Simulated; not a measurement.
Consider TlSbO2 (model structure), space group R-3m.

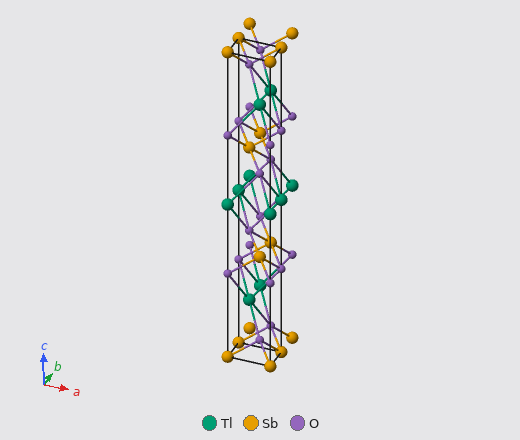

The structure (thallium teal, antimony orange, oxygen purple). Bonds to atoms that aren't drawn are left out. 1×2×1 conventional cells are drawn. Some periodic images of atoms are drawn too.

```xyz
4
Lattice="1.7732 1.0238 6.5723 -1.7732 1.0238 6.5723 0.0000 -2.0475 6.5723" Properties=species:S:1:pos:R:3 pbc="T T T"
Tl    0.0000    0.0000    9.8584
Sb    0.0000    0.0000    0.0000
O     0.0000    0.0000   14.3340
O     0.0000    0.0000    5.3829
```

Method: DFT, PBE, plane-wave PAW, default files, scalar-relativistic, ground state. Settings: cutoff 420 eV, 7×7×7 k-mesh, Fermi-Dirac occupations, smearing width 0.05 eV, k spacing 0.3 Å⁻¹, paw, geometry relaxed.

Q: Predict the electronic bands.

An even count of 40 valence electrons could fill 20 bands, but bands overlap in energy here, so the system is a metal. Of the bands kept, 1 crosses the Fermi level on this path.

Electronic bands along the path, in eV, zero at the Fermi level; # counts the bands kept:

| point | #10 | #11 | #12 | #13 | #14 | #15 | #16 | #17 |
| --- | --- | --- | --- | --- | --- | --- | --- | --- |
| Γ | -3.17 | -2.90 | -2.90 | -0.56 | -0.21 | 4.28 | 4.28 | 5.68 |
| L | -3.51 | -2.87 | -2.53 | -1.06 | 0.71 | 2.07 | 4.48 | 4.82 |
| B1 | -3.64 | -2.97 | -2.35 | -0.25 | 1.50 | 1.89 | 4.11 | 4.16 |
| jump to B | -3.64 | -2.97 | -2.35 | -0.25 | 1.50 | 1.89 | 4.11 | 4.16 |
| Z | -2.95 | -2.95 | -2.56 | -1.62 | 0.91 | 4.06 | 4.44 | 4.44 |
| Γ | -3.17 | -2.90 | -2.90 | -0.56 | -0.21 | 4.28 | 4.28 | 5.68 |
| X | -3.72 | -2.98 | -2.25 | -0.20 | 1.49 | 1.84 | 4.01 | 4.27 |
| jump to Q | -3.72 | -2.98 | -2.25 | -0.20 | 1.49 | 1.84 | 4.01 | 4.27 |
| F | -3.94 | -2.72 | -2.54 | -0.66 | 0.01 | 2.86 | 4.42 | 5.03 |
| P1 | -3.70 | -2.77 | -2.75 | -0.34 | -0.16 | 2.66 | 4.42 | 5.08 |
| Z | -2.95 | -2.95 | -2.56 | -1.62 | 0.91 | 4.06 | 4.44 | 4.44 |
| jump to L | -3.51 | -2.87 | -2.53 | -1.06 | 0.71 | 2.07 | 4.48 | 4.82 |
| P | -3.70 | -2.77 | -2.75 | -0.34 | -0.16 | 2.66 | 4.42 | 5.08 |

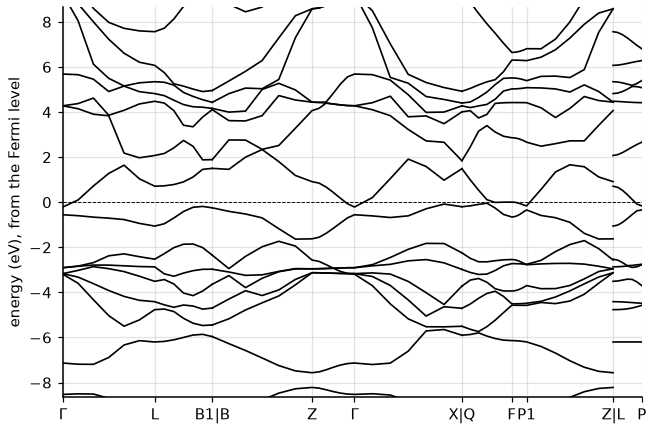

Electronic bands along the path.

Measured cost: 2 s on 4 threads of Intel Xeon Platinum 8488C (Sapphire Rapids), shared host (SCF and bands, PBE, TlSbO2, 4 atoms, k-mesh 7×7×7, cutoff 420 eV).

[Logs are printed without paths, hosts, clocks, repeated set-up lines and the standing remarks that a program may print on its own settings, such as how far it seeks lower states.]

[Hosts, paths, dates, database ids (printed as entryN), source tags and the programs' standing remarks are cut or masked in the printed files.]
